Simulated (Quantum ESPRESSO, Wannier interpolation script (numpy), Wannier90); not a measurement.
# Strain and the Hall conductivities of Mo, part 2 of 2

Aim: follow the Hall conductivities of Mo as the cell is strained.

Quantum ESPRESSO and Wannier90; PBE, plane waves, spinors with spin–orbit coupling; Wannier interpolation.

So far. Step 6 (Berry-phase sums): On the meshes from coarse to fine the spin Hall component z:xy at 300 K reads -266, -267 and -268 (hbar/e) S/cm. The last step changes it by under 1 %, so at the Fermi energy the sum has settled for this model. Step 7 (The state with spin–orbit coupling, Quantum ESPRESSO): The run, held to time reversal, converged; its Fermi energy lies at 21.45 eV on this program's zero.

### Step 9. Berry-phase sums

Level of this step: Wannier interpolation of PBE plane-wave DFT on spinors with spin-orbit coupling, PseudoDojo norm-conserving fully relativistic potentials; rigid bands, intrinsic parts (Wannier interpolation script (numpy)).

The same sums are made on Wannier90's model.

berry.in reads:

```
seed = w
model = wannier90
reduce_mesh = true
fermi_energy = 21.45371
temperature = 300
threads = 4
electrons = 6
meshes = 30 30 30  60 60 60  96 96 96
outer_window = 14.02 62.26
frozen_window = 14.02 24.45
l_leaves_out = 2  # p shells of the metals
broadening = 0.05
```

On the command line:

```
$ python berry.py berry.in
```

Log:

```text
Wannier interpolation of Berry-phase quantities

 bands 38, functions 18, k-points 216 (6 6 6), neighbours 12
 states in the outer window: 32 to 36; frozen: 4 to 12
 subspace: Omega_I = 16.5045 A^2 [...]; least singular value of the projections 4.89e-02; [...]; share on the trial orbitals 0.9786
 total spread 19.6934 A^2
   n      centre (A)                     spread (A^2)
   1    0.0000   -0.8306    0.0005     1.1586
   2    0.8306    0.0000    0.0000     1.1587
   3   -0.0002    0.0007    0.7806     1.2450
   4    0.0000    0.0000    0.7806     1.2451
   5   -0.8306    0.0000   -0.0002     1.1585
   6   -0.8306    0.0000    0.0000     1.1584
[...]
sums are averaged over 32 operations of the point group (16 with time reversal)
 Fermi level of the model for 6 electrons at 300 K: 21.4634 eV (+10 meV from the typed one)
 model ready after 3 s

 anomalous Hall conductivity at the Fermi level (S/cm)
   mesh            T = 0: yz          zx          xy    |  T: yz          zx          xy       seconds   points summed
   30   30   30          0.0         0.0         0.0  |         0.0         0.0         0.0       3.6     27000
   60   60   60          0.0         0.0         0.0  |         0.0         0.0         0.0       2.9     22032
   96   96   96          0.0         0.0         0.0  |         0.0         0.0         0.0       9.6     75384
 mesh 30 30 30: spin Hall z:xy x:yz y:zx    -282.3    -305.8    -306.5; orbital    4547.3    4405.8    4876.5; Nernst   0.000   0.000   0.000
 mesh 60 60 60: spin Hall z:xy x:yz y:zx    -289.8    -317.2    -325.4; orbital    4547.0    4382.3    4870.3; Nernst   0.000   0.000   0.000
 mesh 96 96 96: spin Hall z:xy x:yz y:zx    -292.5    -317.6    -330.7; orbital    4562.2    4386.3    4861.0; Nernst   0.000   0.000   0.000
 largest part removed by the averaging on the shifted mesh 30 30 30 (noise of model and mesh): ahc 0, shc 18, ohc 86

 at the Fermi level, T = 300 K: states below 6.000, density of states 0.649 /eV a cell
[...]
plasma energies xx yy zz (eV):    8.339    8.339    8.712
[...]
spin Hall conductivity ((hbar/e) S/cm); rows current, columns field
   x         0.0        0.0        0.0
             0.0        0.0     -317.6
             0.0      330.7        0.0
   y         0.0        0.0      317.6
             0.0        0.0        0.0
          -330.7        0.0        0.0
   z         0.0     -292.5        0.0
           292.5        0.0        0.0
             0.0        0.0        0.0
 orbital (atom-centred) Hall conductivity ((hbar/e) S/cm); rows current, columns field
   x         0.0        0.0        0.0
             0.0        0.0     4386.3
             0.0    -4861.0        0.0
   y         0.0        0.0    -4386.3
             0.0        0.0        0.0
          4861.0        0.0        0.0
   z         0.0     4562.2        0.0
         -4562.2        0.0        0.0
             0.0        0.0        0.0
[...]
done after 19 s
```

Run time: 20 s. Hardware: 4 threads of Arm Neoverse V2, shared host; peak memory 0.33 GiB; 71 s of CPU time.

The model follows the run's bands within 1.5 eV of the Fermi energy to 14 meV r.m.s. and 50 meV at worst, inside the 50 and 400 meV that were set as limits.

On the meshes from coarse to fine the spin Hall component z:xy at 300 K reads -282, -290 and -292 (hbar/e) S/cm. The last step changes it by under 1 %, so at the Fermi energy the sum has settled for this model.

### Step 10. The other members

The remaining members follow the same steps, on meshes that follow the cell. Their meshes and the values on the three meshes of the zone sum are listed; a run whose values don't stand shows the reason.

```csv
run,SCF mesh,Wannier mesh,finest sum,spin Hall value on the three meshes
axial strain -0.030,9×9×9,6×6×6,96×96×96,"-284, -281, -279"
axial strain -0.020,9×9×9,6×6×6,96×96×96,"-278, -271, -272"
axial strain -0.010,9×9×9,6×6×6,96×96×96,"-261, -271, -267"
axial strain +0.010,9×9×9,6×6×6,96×96×96,"-282, -270, -273"
axial strain +0.020,9×9×9,6×6×6,96×96×96,"-280, -283, -280"
axial strain +0.030,9×9×9,6×6×6,96×96×96,"-283, -292, -292"
axial strain +0.040,9×9×9,6×6×6,96×96×96,"-309, -305, -308"
```

### Step 11. Side by side

```csv
run,spin Hall conductivity ((hbar/e) S/cm),"miss along the path near the Fermi energy, r.m.s. (eV)"
unstrained,-268,0.0131
axial strain -0.040,-292,0.0136
axial strain -0.030,-279,0.0139
axial strain -0.020,-272,0.0126
axial strain -0.010,-267,0.0137
axial strain +0.010,-273,0.0136
axial strain +0.020,-280,0.012
axial strain +0.030,-292,0.016
axial strain +0.040,-308,0.0178
```

The runs together, line z:xy. Table of spin Hall conductivity, z:xy by shift of the Fermi energy, zero at the neutral filling; values in (hbar/e) S/cm:

| shift of the Fermi energy (eV) | unstrained | axial strain -0.040 | axial strain -0.030 | axial strain -0.020 | axial strain -0.010 | axial strain +0.010 |
| --- | --- | --- | --- | --- | --- | --- |
| -1.50 | -276 | -434 | -400 | -383 | -350 | -243 |
| -1.25 | -337 | -518 | -571 | -588 | -471 | -274 |
| -1.00 | -403 | -566 | -493 | -447 | -419 | -396 |
| -0.75 | -359 | -394 | -377 | -368 | -364 | -352 |
| -0.50 | -322 | -341 | -332 | -328 | -326 | -315 |
| -0.25 | -287 | -297 | -290 | -285 | -284 | -289 |
| 0.00 | -268 | -292 | -279 | -271 | -267 | -273 |
| 0.25 | -248 | -283 | -265 | -254 | -250 | -248 |
| 0.50 | -227 | -262 | -242 | -229 | -225 | -227 |
| 0.75 | -214 | -252 | -225 | -210 | -209 | -208 |
| 1.00 | -203 | -300 | -216 | -198 | -199 | -190 |
| 1.25 | -161 | -174 | -206 | -136 | -113 | -153 |
| 1.50 | 165 | -0.3 | 11.4 | 50.9 | 104 | 254 |

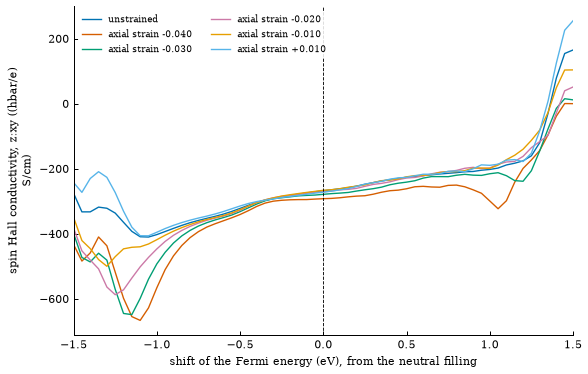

Spin Hall conductivity, z:xy against shift of the Fermi energy.

The three components z:xy, x:yz and y:zx, in (ħ/e) S/cm:

```csv
run,z:xy,x:yz,y:zx
unstrained,-268,-268,-268
axial strain -0.040,-292,-318,-331
axial strain -0.030,-279,-292,-302
axial strain -0.020,-272,-278,-284
axial strain -0.010,-267,-270,-271
axial strain +0.010,-273,-264,-271
axial strain +0.020,-280,-266,-281
axial strain +0.030,-292,-268,-291
axial strain +0.040,-308,-274,-305
```

### Step 12. A fit, tried on a run left out

If no state crosses the Fermi energy abruptly, the value should move smoothly with the strain ε, and a parabola σ = c0 + c1 ε + c2 ε² should hold the slope and its change. Runs flagged as in doubt, or whose last mesh step exceeds 10 %, are not used. The run “axial strain -0.030” is left out of the fit.

```
     ε  computed ((hbar/e) S/cm)   fit  residual
-0.040                      -292  -292         0
-0.020                      -272  -272         0
-0.010                      -267  -268         1
 0.000                      -268  -268         0
 0.010                      -273  -272        -1
 0.020                      -280  -280         0
 0.030                      -292  -292         0
 0.040                      -308  -308         0
```

Least squares gives c0 = -268, c1 = -204 and c2 = -19990 (hbar/e) S/cm, with an r.m.s. residual of 0.49. At ε = -0.030 the fit gives (-268) + (-204) × (-0.030) + (-19990) × (-0.030)² = -280, and the run left out has -279.

### Step 13. What came out

```yaml
spin_hall_conductivity_z_xy_unstrained: -268 (hbar/e) S/cm
spin_hall_conductivity_z_xy_axial_strain_minus_0p040: -292 (hbar/e) S/cm
spin_hall_conductivity_z_xy_axial_strain_minus_0p030: -279 (hbar/e) S/cm
spin_hall_conductivity_z_xy_axial_strain_minus_0p020: -272 (hbar/e) S/cm
spin_hall_conductivity_z_xy_axial_strain_minus_0p010: -267 (hbar/e) S/cm
spin_hall_conductivity_z_xy_axial_strain_plus_0p010: -273 (hbar/e) S/cm
spin_hall_conductivity_z_xy_axial_strain_plus_0p020: -280 (hbar/e) S/cm
spin_hall_conductivity_z_xy_axial_strain_plus_0p030: -292 (hbar/e) S/cm
spin_hall_conductivity_z_xy_axial_strain_plus_0p040: -308 (hbar/e) S/cm
```

What this shows: The component that moves most, y:zx, spans -331 to -268 (ħ/e) S/cm over the 9 runs whose values stand, and z:xy spans -308 to -267. The fit misses the run left out by 1 (hbar/e) S/cm, against a spread of 41 over the series. All runs share the errors of the recipe, which such a test can't show. Axial strain changes the main axis by the stated share at fixed volume. Only the intrinsic part is computed; wherever there are carriers, scattering adds side-jump and skew parts of either sign.

[Logs and program files are shortened in this print: banners, set-up blocks, solver, clock and traceback lines can be left out without a mark of their own.]

[Logs are printed without paths, hosts, clocks, repeated set-up lines and the standing remarks that a program may print on its own settings, such as how far it seeks lower states.]

[Hosts, paths, dates, database ids (printed as entryN), source tags and the programs' standing remarks are cut or masked in the printed files.]

[Where a cell is said to come from a database of computed structures, the database is the Materials Project.]

[Lattice constants of own cells that a recipe calls measured were typed without a cited source.]

[This study's Quantum ESPRESSO runs used version 7.5.]
